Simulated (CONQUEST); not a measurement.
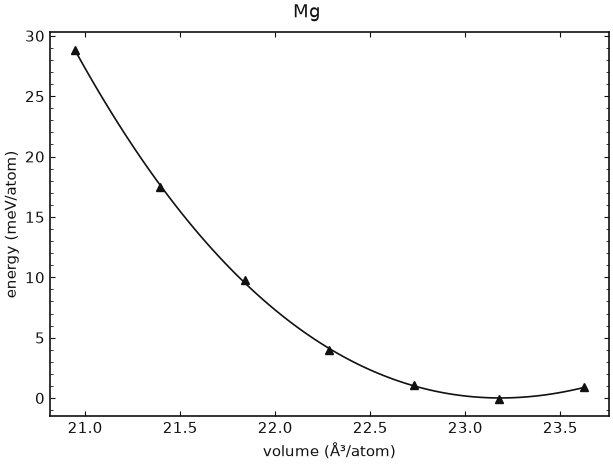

Plotted: energy against volume for Mg, space group Im-3m (No. 229).

The given structure:
```cif
data_structure
_symmetry_space_group_name_H-M 'P 1'
_symmetry_Int_Tables_number 1
_cell_length_a 3.5455
_cell_length_b 3.5455
_cell_length_c 3.5455
_cell_angle_alpha 90.000
_cell_angle_beta 90.000
_cell_angle_gamma 90.000
_cell_volume 44.57
loop_
_atom_site_label
_atom_site_type_symbol
_atom_site_fract_x
_atom_site_fract_y
_atom_site_fract_z
_atom_site_occupancy
Mg1 Mg 0.00000 0.00000 0.00000 1
Mg2 Mg 0.50000 0.50000 0.50000 1
```

Calculation (CONQUEST 1.3): DFT in numerical atomic orbitals with pseudopotentials, no spin polarisation; energies at scaled volumes of the given cell, shape and fractions fixed, counted from the fit's minimum, third-order Birch-Murnaghan fit. Level: PBE.

```tsv
setting	value
k mesh	8×8×8
occupations	Fermi–Dirac
smearing width	0.05 eV
potentials	PseudoDojo NC PBE
program settings	basis DZP, grid points 36,36,36
```

Give the fitted equation-of-state parameters.

Answer. A third-order Birch–Murnaghan fit gives V0 = 23.18 Å³/atom, B0 = 34.6 GPa and B′ = 5.2.

The computed values:

```csv
volume (Å³/atom),energy (meV/atom)
20.95,28.84
21.39,17.45
21.84,9.80
22.29,3.97
22.73,1.07
23.18,-0.08
23.62,0.89
```

Cost: the PBE equation of state behind this took 2.4 min (wall time) on one thread of Intel Xeon Platinum 8488C (Sapphire Rapids). The host was shared, so the time is rough.
